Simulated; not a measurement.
# How the valence spectrum of AlN changes with photon energy

AlN in the hexagonal space group P6₃mc, with a = 3.113 Å and c = 4.981 Å. Calculated with the PBE functional (a plane-wave cutoff of 1320 eV and 12 × 12 × 6 k-points); the density of states was taken on 18 × 18 × 10 k-points. Each shell's density of states is weighted with its atomic cross section and broadened (Gaussian of 0.35 eV, Lorentzian of 0.1 eV growing by 0.05 eV per eV of depth).

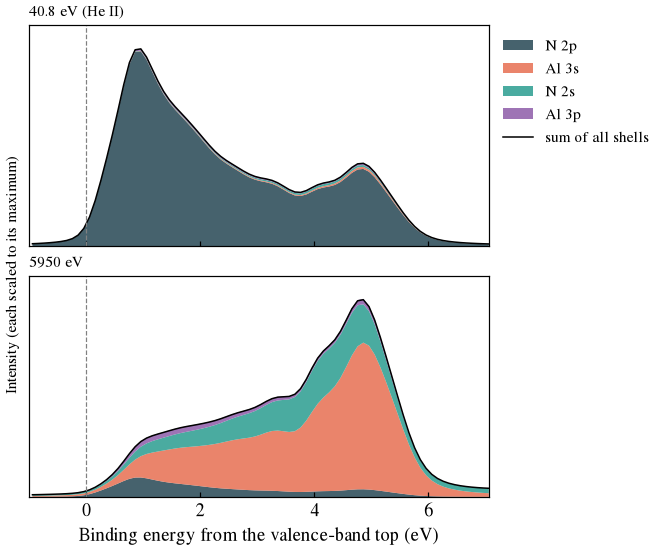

At 40.8 eV the plotted intensity is almost purely N 2p (97 %). At 5950 eV the plotted intensity is mainly Al 3s (63 %) with N 2s (24 %). The share of Al 3s grows the most on going to the higher photon energy. Between 40.8 and 5950 eV the cross section per electron falls by a factor of 1.1 × 10⁷ for N 2p and of 15000 for Al 3s. Another strong line lies outside the plot: N 2s at 12.9 eV (with 5950 eV photons).

The levels are Kohn–Sham ones, so measured peaks can lie elsewhere, and satellites and background are missing.

Measured cost: 19 s on 4 threads of Arm Neoverse V2, shared host (SCF and DOS, PBE, AlN, 4 atoms, k-mesh 12×12×6, cutoff 1320 eV, dense mesh 18×18×10).
